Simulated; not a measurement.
## As (R-3m, 2 atoms in the cell): energy less the reference against volume, fitted and tested on a withheld row

The database entry behind the starting cell differs from later determinations by our own check (old inner coordinate), so it need not match the best structure at ambient conditions.

System: As (R-3m, 2 atoms in the cell), 2 As in the cell. From the study “Phonons of As (R-3m, 2 atoms in the cell) against volume”.

Method: DFT LDA, scalar-relativistic, plane waves, PAW; PAW set soft_1. Settings shared by all rows: cutoff 420 eV, 15×15×15 k-mesh. The PAW files were made for PBE; the program adapts parts of them to the functional of the run, but their partial waves stay those of PBE, an approximation that was not tested in this session. Only the zone centre was solved, so an instability at another wavevector cannot show here.

Each row is one cell with its response, relaxed at fixed volume as far as symmetry leaves anything free; energies are extrapolated to zero smearing, and E0 is that at rest; shape and atoms are relaxed in each cell where symmetry leaves them free; all runs use 15×15×15 k points and Methfessel-Paxton smearing of 0.2 eV.

The table, with one value held back:

```csv
volume (Å³/atom),energy less the reference (meV/atom)
18.336,45.84
18.743,27.93
19.151,14.96
19.558,6.33
19.966,?
20.17,0.37
20.373,0.00
20.781,1.37
21.188,5.21
21.596,11.08
```

Fit the rows given and predict the energy less the reference at volume = 19.966 Å³/atom.

**Law.** Energy against volume follows the Birch–Murnaghan form, which is a polynomial in the Eulerian strain: third order, a cubic in t = (V/20.17)^(−2/3) − 1. In symbols, E = c0 + c1 t + c2 t² + c3 t³, with energy less the reference in meV/atom.

**Fit.** Least squares on 9 rows gives c0 = 0.39368, c1 = 111.17, c2 = 8292.98 and c3 = 8715.45.

```csv
volume (Å³/atom),t,computed,fit,computed − fit
18.336,0.065616,45.84,45.856,-0.016
18.743,0.050134,27.93,27.909,0.021
19.151,0.035165,14.96,14.937,0.023
19.558,0.020754,6.33,6.351,-0.021
20.17,0,0.37,0.394,-0.024
20.373,-0.0066539,0.00,0.019,-0.019
20.781,-0.019699,1.37,1.355,0.015
21.188,-0.032293,5.21,5.158,0.052
21.596,-0.04452,11.08,11.112,-0.032
```

The slope vanishes at t = -0.006775, so the minimum lies at V = 20.17 × (1 + t)^(−3/2) = 20.38 Å³/atom. There B = V d²E/dV² = (4/9)(1 + t)² (d²E/dt²) / V = 56 GPa.

**Prediction.** At volume = 19.966 Å³/atom, t = 0.0068, so the law predicts 1.536 meV/atom. The computed value is 1.51 meV/atom, 0.026 below the prediction. The row lies between fitted rows, so this is an interpolation. The miss is about equal to the rms residual of the fit, 0.027.

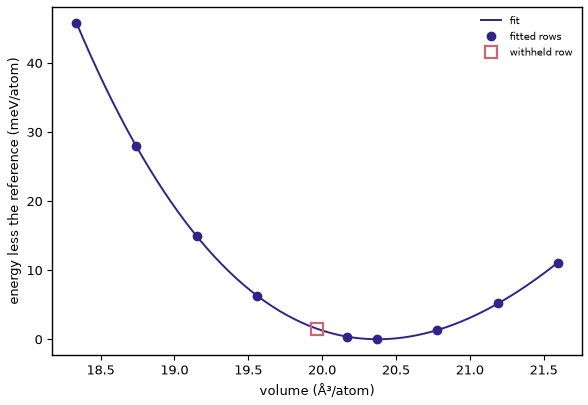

The rows, the fitted law and the withheld row.

Wall times in the study that this comes from, which may hold more runs than are used here (LDA, As, 2 atoms, k-mesh 15×15×15, cutoff 420 eV), all on 4 threads of AMD EPYC 7B13 (Zen 3), shared host:

| run | runs | wall time |
| --- | --- | --- |
| cell relaxation | 11 | 11 to 21 s each |
| DFPT phonons | 10 | 37 to 42 s each |

[Logs are printed without paths, hosts, clocks, repeated set-up lines and the standing remarks that a program may print on its own settings, such as how far it seeks lower states.]

[Hosts, paths, dates, database ids (printed as entryN), source tags and the programs' standing remarks are cut or masked in the printed files.]
